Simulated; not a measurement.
# Diamond: one crystal, several gaps

Diamond (C), cubic, space group Fd3̄m (No. 227), a = 3.567 Å. Every run used the same cell, in the unnamed code. The run uses the measured cell.

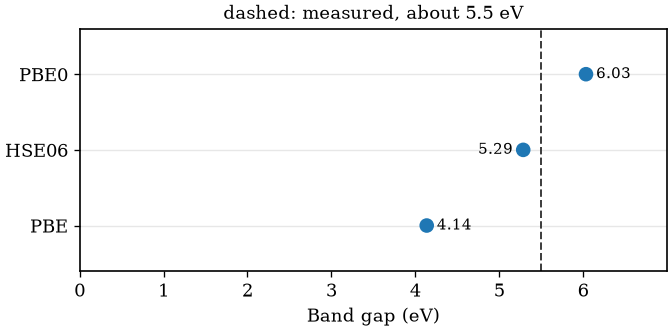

PBE gives the smallest gap, 4.14 eV, and PBE0 the largest, 6.03 eV. Beside the measured gap of about 5.5 eV, PBE lies 25 % too low and PBE0 10 % too high. All place the valence top at Γ and the conduction bottom between Γ and X.

Values given without a source come from calculations.

Measured cost of this study's runs, whether or not they are used above (unnamed code, PBE, C, 2 atoms, cutoff 420 eV), all on 4 threads of Arm Neoverse V1, shared host:

| run | k-mesh | dense mesh | runs | wall time |
| --- | --- | --- | --- | --- |
| SCF | 8×8×8 | – | 1 | 0.22 s |
| SCF | 12×12×12 | – | 1 | 0.36 s |
| SCF, dense-mesh levels and bands, from a saved state | 12×12×12 | 16×16×16 | 1 | 0.63 s |
| SCF and states at listed k-points, from a saved state | 12×12×12 | – | 3 | 0.43 to 0.54 s each |
